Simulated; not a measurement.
## Run report: W$_{18}$S$_{35}$O (charge +1), single-point calculation (part 1 of 3)

W$_{18}$S$_{35}$O (defect cell, 54 atoms in the cell, total charge +1), computed with DFT PBE, scalar-relativistic, plane waves, PAW, spin-polarised.

The structure derives from a Materials Project entry. Figures and captions count atoms from 1; the log counts them from 0 in places.

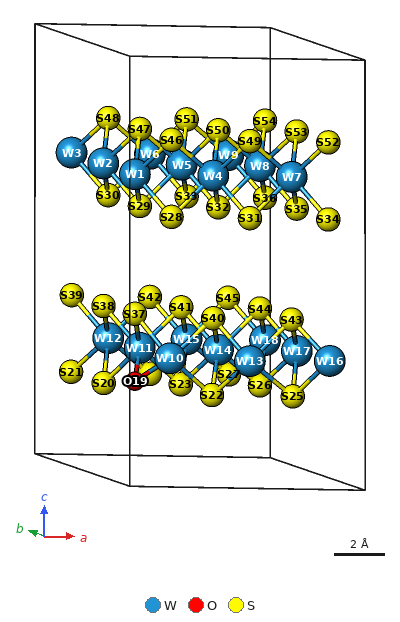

The structure (ball-and-stick view of the cell of the calculation, with the vacuum cut short, seen slightly off an axis; atoms are numbered from 1 in the order of the input). An atom can appear more than once, as a periodic image.

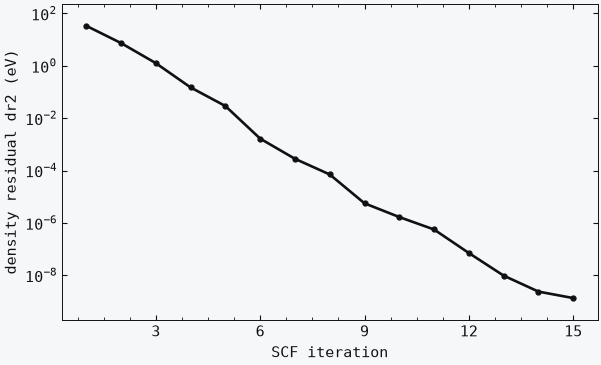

Convergence of the self-consistent field: density residual dr2 against the SCF iteration. The residual falls at every step.

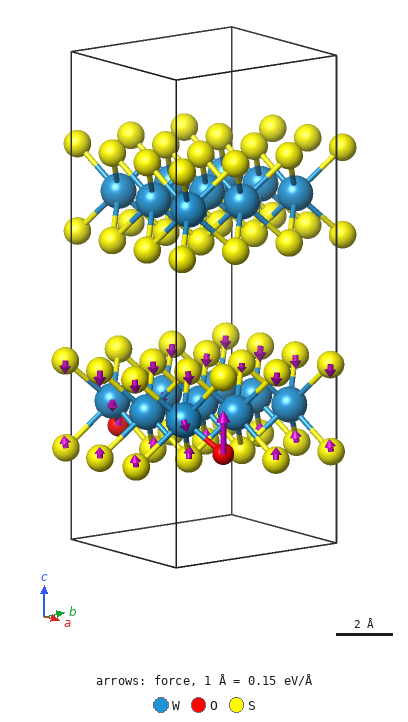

Forces on the atoms as pink arrows (ball-and-stick view of the cell of the calculation, with the vacuum cut short, seen slightly off an axis; bonded neighbours outside the cell are drawn too); the smallest are left out. The largest act on O19 (0.24 eV/Å); S42 (0.09 eV/Å); S38, S41, S43, S45 (0.08 eV/Å); S20, S23, S25, S27, S39, S40 (0.07 eV/Å). Atoms are counted from 1 in the order of the input and aren't labelled in the picture. The geometry is not a stationary point of this energy.

The input that produced these results follows, with the program's output.

### The input
```yaml
crystal:
  lattice:
    - [9.549626, 0.0, 0.0]
    - [-4.774813, 8.270218, 0.0]
    - [0.0, 0.0, 23.668763]
  atoms:
    - { symbol: W, position: [0.1108785058, 0.2221113337, 0.6556317256] }
    - { symbol: W, position: [0.1108830427, 0.5554437307, 0.6556378697] }
    - { symbol: W, position: [0.1108825422, 0.8887769631, 0.6556376481] }
    - { symbol: W, position: [0.444214602, 0.2221083943, 0.6556379565] }
    - { symbol: W, position: [0.4442127272, 0.555446819, 0.6556381316] }
    - { symbol: W, position: [0.4442159186, 0.8887765567, 0.6556414608] }
    - { symbol: W, position: [0.7775419657, 0.2221050189, 0.6556377454] }
    - { symbol: W, position: [0.7775430798, 0.5554410315, 0.6556370417] }
    - { symbol: W, position: [0.7775396894, 0.8887764074, 0.6556378739] }
    - { symbol: W, position: [0.2177968814, 0.1148965197, 0.3449945037], spin: 0.2 }
    - { symbol: W, position: [0.217806299, 0.4362850182, 0.3449963361], spin: 0.2 }
    - { symbol: W, position: [0.2221017253, 0.7777607259, 0.3426745772] }
    - { symbol: W, position: [0.5548923815, 0.1105135893, 0.3426706926] }
    - { symbol: W, position: [0.5539824284, 0.4437057748, 0.34354133] }
    - { symbol: W, position: [0.5549433442, 0.7777522823, 0.3426708569] }
    - { symbol: W, position: [0.896377512, 0.1148716207, 0.344997317], spin: 0.2 }
    - { symbol: W, position: [0.8889516472, 0.4436801051, 0.3435420879] }
    - { symbol: W, position: [0.8889054824, 0.7786534816, 0.3435405677] }
    - { symbol: O, position: [0.1106507982, 0.2220227666, 0.2987188804], spin: 0.2 }
    - { symbol: S, position: [0.111038839, 0.5503815197, 0.2771972662] }
    - { symbol: S, position: [0.1110105643, 0.8940389764, 0.2771969503] }
    - { symbol: S, position: [0.4386289197, 0.2216131698, 0.2771929454] }
    - { symbol: S, position: [0.4386475141, 0.550418163, 0.2771854106] }
    - { symbol: S, position: [0.4439856049, 0.8886710713, 0.2761104209] }
    - { symbol: S, position: [0.7822565981, 0.2215766357, 0.2771910456] }
    - { symbol: S, position: [0.7772908859, 0.5553538934, 0.277241717] }
    - { symbol: S, position: [0.7822632617, 0.894062648, 0.2771803932] }
    - { symbol: S, position: [0.2219981908, 0.1109957451, 0.5891879904] }
    - { symbol: S, position: [0.2219986072, 0.4443445648, 0.5891872679] }
    - { symbol: S, position: [0.2220001505, 0.7776681096, 0.5891931717] }
    - { symbol: S, position: [0.5553207805, 0.110991474, 0.5891925395] }
    - { symbol: S, position: [0.5553197678, 0.4443315267, 0.5891904078] }
    - { symbol: S, position: [0.555319583, 0.7776673148, 0.5891918559] }
    - { symbol: S, position: [0.8886433475, 0.1109920343, 0.5891876466] }
    - { symbol: S, position: [0.8886573933, 0.4443289274, 0.5891911967] }
    - { symbol: S, position: [0.8886551225, 0.7776670231, 0.5891911659] }
    - { symbol: S, position: [0.1106428446, 0.2220137854, 0.4149987341] }
    - { symbol: S, position: [0.1124842912, 0.5562031782, 0.4096731902] }
    - { symbol: S, position: [0.1124560074, 0.889657585, 0.4096666587] }
    - { symbol: S, position: [0.4430114914, 0.2201665368, 0.4096703495] }
    - { symbol: S, position: [0.4430347899, 0.5562428258, 0.4096780417] }
    - { symbol: S, position: [0.4439944838, 0.8886756759, 0.4088915084] }
    - { symbol: S, position: [0.7764287935, 0.2201349988, 0.4096709435] }
    - { symbol: S, position: [0.7772928061, 0.5553589092, 0.4098833898] }
    - { symbol: S, position: [0.776421127, 0.8896646584, 0.4096848929] }
    - { symbol: S, position: [0.2219871677, 0.1110047186, 0.7220791269] }
    - { symbol: S, position: [0.2219873358, 0.444323914, 0.7220801294] }
    - { symbol: S, position: [0.221991555, 0.7776644184, 0.7220843827] }
    - { symbol: S, position: [0.5553249388, 0.1109991294, 0.7220849835] }
    - { symbol: S, position: [0.5553185173, 0.4443302368, 0.722082552] }
    - { symbol: S, position: [0.5553235648, 0.7776642736, 0.72208593] }
    - { symbol: S, position: [0.88866359, 0.1110025042, 0.7220793581] }
    - { symbol: S, position: [0.8886579273, 0.4443277689, 0.7220813067] }
    - { symbol: S, position: [0.8886566152, 0.7776688604, 0.7220813271] }
magnetization:
  spin_polarized: true
total_charge: 1
basis:
  ecutwfc: 420
  fft_grid_basis: typed
kpoints:
  mp_grid: { grid: [3, 3, 1] }
hamiltonian:
  xc: pbe
  pseudopotentials: { kind: paw }
scf:
  occupations: { method: gaussian, width: 0.05 }
output:
  forces: true
  stress: false
  eigenvalues: true
  bader: true
  write_density: true
  volumetric_format: npy
  populations: true
```

Command:
```bash
dft run input.yaml --threads 8 --pin off --max-ram 16384MiB --backend cpu --events-out ev --progress --plain --runs-dir out
```

### The program's output
```
Engine: dft, aarch64-unknown-linux-gnu
Pseudopotentials: kind: paw
Pseudopotential: W, paw, valence charge 14, recommended cutoff 420 eV (normal), W.paw
Pseudopotential: O, paw, valence charge 6, recommended cutoff 420 eV (normal), O.paw
Pseudopotential: S, paw, valence charge 6, recommended cutoff 420 eV (normal), S.paw
Functional definition: PBE
  parameter kappa = 0.804
  parameter beta = 0.06672455060314922
  exchange = pbe_x(kappa = kappa, mu = beta*pi^2/3)
  correlation = pbe_c(beta = beta)
Crystal: 54 atoms, lattice volume = 1869.299 Å³
Basis set: ecut = 420 eV, 36463 PW (Γ), exchange–correlation on 128×128×320 points (8 copies of the dense FFT grid, shifted against one another)
Bands: 288, of which v1, the nominal top of the filled ones, is band 234 counted from 1 (233 counted from 0)
Symmetry: 1 space group operations
Space group: P1 (ITA 1), of the structure as read, at distance tolerance 1.2e-4 Å
Magnetic group: BNS 1.1 (UNI 1), of the structure as read, at distance tolerance 1.2e-4 Å
k-points: 5 of 9 (time reversal used)
Non-local potential: W, projectors of the file, l = 0: 3, l = 1: 2, l = 2: 2, l = 3: 1
Non-local potential: O, projectors of the file, l = 0: 2, l = 1: 2, l = 2: 1
Non-local potential: S, projectors of the file, l = 0: 2, l = 1: 2, l = 2: 2
PAW form: soft (Blöchl's): semilocal exchange-correlation on the pseudo side does not see the compensation charge
PAW one-centre angular grid: W, 590 points (default); XC on 64 Gauss nodes
PAW one-centre angular grid: O, 110 points (default); XC on 64 Gauss nodes
PAW one-centre angular grid: S, 110 points (default); XC on 64 Gauss nodes
Starting moments: Σ|m| = 0.8 μB on 4 of 54 sites
Initial wavefunctions: pseudopotential atomic-orbital guess
Functional: x = pbe(κ = 0.804, μ = 0.2195149727645171), c = pbe(β = 0.06672455060314922)
SCF iter   1: F=—  HF=-219119.007812 eV  |F-HF|=—  |Δ(HF+E_count)|=         —  Δρ=1.70e-2 (↑1.68e-2 ↓1.70e-2)  dr2=3.39e1  dr2_m=4.69e-2  M=0.109 μB ∫|m|=0.177 μB  β_m=0.30  ethr=3.10e-3  ⟨swp⟩=8.4  Hψ=13753  notcnv=0
Mixer restart at iter 1: flushing history
preconditioner: auto → LDOS  [metal: Δε(μ)=0.015 eV  Ē_g=8.491 eV  σ=0.050 eV  W_gap=0.16  n_scr=334 (ndim 8)  ℏωp=15.4 eV  f_vac=0.446  D(μ)=15.33/eV (n_scr^D=50)]
spin=Collinear: LDOS preconditioning applied to the charge; magnetization (m = ρ↑ − ρ↓) channel mixes plain (no charge-response kernel on spin).
SCF iter   2: F=—  HF=-219113.276095 eV  |F-HF|=—  |Δ(HF+E_count)|=    5.73e0  Δρ=9.91e-3 (↑9.89e-3 ↓9.91e-3)  dr2=7.43e0  dr2_m=2.46e-2  M=0.090 μB ∫|m|=0.148 μB  β_m=0.40  ethr=3.10e-3  ⟨swp⟩=2.9  Hψ=5043  notcnv=0  defer=467
SCF iter   3: F=—  HF=-219112.759383 eV  |F-HF|=—  |Δ(HF+E_count)|=   5.17e-1  Δρ=4.61e-3 (↑4.61e-3 ↓4.45e-3)  dr2=1.27e0  dr2_m=6.62e-3  M=0.035 μB ∫|m|=0.085 μB  β_m=0.58  ethr=1.59e-3  ⟨swp⟩=2.1  Hψ=4574  notcnv=0  defer=467
SCF iter   4: F=—  HF=-219112.775188 eV  |F-HF|=—  |Δ(HF+E_count)|=   1.58e-2  Δρ=1.26e-3 (↑1.26e-3 ↓1.20e-3)  dr2=1.50e-1  dr2_m=4.80e-4  M=0.021 μB ∫|m|=0.050 μB  β_m=0.64  ethr=2.72e-4  ⟨swp⟩=2.4  Hψ=4545  notcnv=0  defer=466
SCF iter   5: F=—  HF=-219112.771568 eV  |F-HF|=—  |Δ(HF+E_count)|=   3.62e-3  Δρ=3.93e-4 (↑3.93e-4 ↓3.66e-4)  dr2=2.92e-2  dr2_m=2.45e-5  M=0.012 μB ∫|m|=0.028 μB  β_m=0.64  ethr=3.22e-5  ⟨swp⟩=2.0  Hψ=4334  notcnv=0  defer=466
SCF iter   6: F=—  HF=-219112.774988 eV  |F-HF|=—  |Δ(HF+E_count)|=   3.42e-3  Δρ=1.25e-4 (↑1.24e-4 ↓1.25e-4)  dr2=1.66e-3  dr2_m=2.88e-6  M=0.009 μB ∫|m|=0.013 μB  β_m=0.64  ethr=6.25e-6  ⟨swp⟩=2.0  Hψ=4494  notcnv=0  defer=466
SCF iter   7: F=—  HF=-219112.775530 eV  |F-HF|=—  |Δ(HF+E_count)|=   5.42e-4  Δρ=5.55e-5 (↑5.55e-5 ↓5.11e-5)  dr2=2.81e-4  dr2_m=1.62e-6  M=0.007 μB ∫|m|=0.010 μB  β_m=0.73  ethr=3.55e-7  ⟨swp⟩=2.0  Hψ=4498  notcnv=0  defer=466
SCF iter   8: F=—  HF=-219112.775818 eV  |F-HF|=—  |Δ(HF+E_count)|=   2.88e-4  Δρ=2.14e-5 (↑2.14e-5 ↓2.11e-5)  dr2=7.09e-5  dr2_m=3.15e-7  M=0.004 μB ∫|m|=0.006 μB  β_m=0.63  ethr=6.03e-8  ⟨swp⟩=2.0  Hψ=4838  notcnv=0  defer=466
SCF iter   9: F=—  HF=-219112.775842 eV  |F-HF|=—  |Δ(HF+E_count)|=   2.43e-5  Δρ=7.37e-6 (↑6.94e-6 ↓7.37e-6)  dr2=5.60e-6  dr2_m=1.13e-7  M=0.003 μB ∫|m|=0.004 μB  β_m=0.67  ethr=1.52e-8  ⟨swp⟩=3.0  Hψ=4631  notcnv=0  defer=466
SCF iter  10: F=—  HF=-219112.775847 eV  |F-HF|=—  |Δ(HF+E_count)|=   4.79e-6  Δρ=4.20e-6 (↑3.10e-6 ↓4.20e-6)  dr2=1.67e-6  dr2_m=4.83e-8  M=0.002 μB ∫|m|=0.003 μB  β_m=0.72  ethr=1.20e-9  ⟨swp⟩=2.0  Hψ=4813  notcnv=0  defer=466
SCF iter  11: F=—  HF=-219112.775848 eV  |F-HF|=—  |Δ(HF+E_count)|=   9.51e-7  Δρ=2.24e-6 (↑1.58e-6 ↓2.24e-6)  dr2=5.59e-7  dr2_m=1.98e-8  M=0.001 μB ∫|m|=0.002 μB  β_m=0.70  ethr=3.57e-10  ⟨swp⟩=2.0  Hψ=4495  notcnv=0  defer=466
SCF iter  12: F=—  HF=-219112.775848 eV  |F-HF|=—  |Δ(HF+E_count)|=   1.45e-7  Δρ=1.09e-6 (↑6.87e-7 ↓1.09e-6)  dr2=7.06e-8  dr2_m=7.03e-9  M=0.001 μB ∫|m|=0.001 μB  β_m=0.70  ethr=1.20e-10  ⟨swp⟩=2.0  Hψ=4351  notcnv=0  defer=466
SCF iter  13: F=—  HF=-219112.775848 eV  |F-HF|=—  |Δ(HF+E_count)|=   8.09e-8  Δρ=4.61e-7 (↑4.03e-7 ↓4.61e-7)  dr2=9.65e-9  dr2_m=2.24e-9  M=0.000 μB ∫|m|=0.001 μB  β_m=0.72  ethr=1.51e-11  ⟨swp⟩=3.0  Hψ=5679  notcnv=0  defer=466
SCF iter  14: F=—  HF=-219112.775848 eV  |F-HF|=—  |Δ(HF+E_count)|=   6.52e-9  Δρ=2.68e-7 (↑2.67e-7 ↓2.68e-7)  dr2=2.37e-9  dr2_m=9.45e-10  M=0.000 μB ∫|m|=0.000 μB  β_m=0.83  ethr=2.07e-12  ⟨swp⟩=11.2  Hψ=13622  notcnv=0
SCF iter  15: F=-219112.775848 eV  HF=-219112.775848 eV  |F-HF|=3.20e-10  |Δ(HF+E_count)|=   2.68e-8  Δρ=1.34e-7 (↑1.34e-7 ↓1.26e-7)  dr2=1.34e-9  dr2_m=2.13e-10  M=0.000 μB ∫|m|=0.000 μB  ethr=1.00e-12  ⟨swp⟩=2.9  Hψ=5606  notcnv=0
SCF 1 converged in 15 iterations: F = -219112.775848 eV  dr2 = 1.34e-9
  greatest PAW one-centre occupation: 1.000 electrons in one spin orbital (limit 2), on the W atom at site 10 (counted from 0), in its partial waves of l = 0
WARN: the starting moments were not kept: the SCF closed with an absolute magnetisation of 2.1e-4 μB, where they sum to 0.8 μB in size (4 sites). That is at most 0.1 of that sum. Measured as dr2_m measures the in/out step, that magnetisation stands 8.7e-10 eV from none, at or under the dr2_threshold of 1.0e-7 eV: it is no larger than a step whose dr2_m would equal this threshold. The system may hold no moment; this SCF shows only that its start led to no more than that. To try another start: raise the starting moments (crystal.atoms[].spin, magnetization.per_species, magnetization.initial_magnetization, or on a non-collinear deck that types none of these the spinor_matrix: blocks that start its atoms; where the total moment is fixed, keep their sum and leave initial_magnetization as it is; typed ones take the place of any that the run laid by itself, positive ones on a crystal's lanthanoids without a Hubbard term where scf.initial_density.shell_occupations: [] is typed) or, if the notice of its spin-set hold's release reads "site moments contracting" or "site moments show no strong build", lengthen the hold (scf.mixing.spin_hold: { on: { confirm: 4 } }). Each may lead to a state that holds a moment. A second SCF, from the converged charge density, with the starting moments and any scf.initial_density.shell_occupations laid on it anew, would have followed, and was not run: the deck does not ask for one (magnetization.retry_lost_moments is false, the default). To let it run, set magnetization.retry_lost_moments: true and run the deck again, where that key's refused combinations let it; where memory then withholds it, that run's warning says so.
SCF converged after 15 iterations
Magnetization: 0.0002 μB (233.5001 up, 233.4999 down)
Absolute magnetization: 0.0002 μB (∫|ρ↑−ρ↓|, with the PAW one-centre terms)
Spin contamination: 0.0000 ħ² per cell (⟨S²⟩ above its minimum at these occupations)
Per-site moments (μB) at R_I (Å): [(1.9717770676836965e-6, 0.9977776847037705), (1.9093519195204654e-6, 0.9977686041835839), (1.910238884831451e-6, 0.9977730601981102), (1.9095504410716687e-6, 0.9977703073850077), (1.9092540109227203e-6, 0.997770264054727), (1.9361169717845963e-6, 0.9977717931795914), (1.908821840579936e-6, 0.9977645731932099), (1.8992615085244236e-6, 0.9977904111229319), (1.9118281928443235e-6, 0.9977687952494112), (5.779745344318344e-6, 0.8593392886225936), (5.788410236109115e-6, 0.8593194127444032), (1.1136057505680978e-5, 0.9954798647333313), (1.1119025336990598e-5, 0.9953621900660972), (5.893523638545853e-6, 0.9969069529822077), (1.1129489322190007e-5, 0.9954502587575697), (5.784077379128937e-6, 0.8593565055921842), (5.896779497077029e-6, 0.996942038204103), (5.890293260033868e-6, 0.99694942383614), (4.477470278650208e-6, 0.8593194127444032), (5.188288428118519e-7, 0.996942038204103), (5.176191455454986e-7, 0.9969801567538005), (5.154937438850904e-7, 0.9969762818045058), (5.163351285196786e-7, 0.9969069529822077), (-1.568249980122591e-7, 0.9975300494769204), (5.157653796787854e-7, 0.9970246442727784), (2.1380243143403218e-7, 0.9996519078152338), (5.162774450275318e-7, 0.99694942383614), (2.3279798497190902e-7, 0.9977975690818802), (2.3305847046732727e-7, 0.9977972486086847), (2.7871351348077746e-7, 0.9977847418498744), (2.790689632057758e-7, 0.9977797249527441), (2.543268713333079e-7, 0.997794302333301), (2.779065472581341e-7, 0.9977820837989504), (2.3280330738117382e-7, 0.9977931117281529), (2.5440031537283625e-7, 0.9977952704370646), (2.5358583395265e-7, 0.9977963982428273), (-7.464551273093923e-7, 1.0007015942261324), (1.47114307222421e-7, 0.9949924155083594), (1.4626274948832506e-7, 0.9949577993938951), (1.4571558593899855e-7, 0.9949233140775068), (1.4696799273871545e-7, 0.9949969082256099), (-1.797088924420561e-8, 0.9953621900660972), (1.4608995430294165e-7, 0.9949035568529121), (1.1054822093894964e-7, 0.9999169134982998), (1.4622532004316953e-7, 0.9949776075058446), (-5.5257753052344547e-8, 0.9977703073850077), (-5.383752238787944e-8, 0.9977686041835839), (-6.47959455252304e-8, 0.9977734650081898), (-6.530003300263828e-8, 0.9977725994677339), (-5.971004274032858e-8, 0.9977775170328805), (-6.478390296584607e-8, 0.9977717931795914), (-5.554015551060696e-8, 0.9977645731932099), (-5.916311071254732e-8, 0.9977733041799249), (-6.013012939858182e-8, 0.9977771207661762)]
Free energy (F): -219112.775848 eV
Harris-Foulkes:  -219112.775848 eV  (|F-HF|=3.20e-10)
Internal energy: -219112.750908 eV  (E = F + TS)
E sigma→0 (E₀):  -219112.763378 eV
Entropy (-TS):   -0.024939 eV (-0.462 meV/atom)
Fermi energy:    2.323816 eV
--- Per-component energies (eV) ---
  E_band       = -7465.440803
  E_kinetic    = 12016.823149
  E_local      = -230435.613411  (includes V_loc(G=0)·N_el)
  E_nonlocal   = 1047.875201
  E_hartree    = 109906.269766
  E_xc         = -8273.841439
  E_vxc        = -7448.227200  (∫ρ·V_xc dr)
  E_paw        = -175290.763902  (= ΣΔE_a)
  E_vpaw       = -2458.844352  (= ΣTr[D̂ρ^β])
  E_aug_tail   = 0.001363  (compensation charges beyond the density's cutoff)
  E_ewald      = 71916.498366
  E_smearing   = -0.024939  (= −TS)
  E_closure    = 0.000000  (closes the sum)
  E_deformation_potential = 9.067827  (in the stress; not in F)
  Σ components = -219112.775848   (vs F -219112.775848, Δ=0.00e0)
```

Timing: a run of the calculation behind this (54 atoms in its input) needed 4.8 min (wall time) on 8 threads of Arm Neoverse V2, with a peak memory of 12 GiB. The host was shared, so the time is rough. The program was a development build.
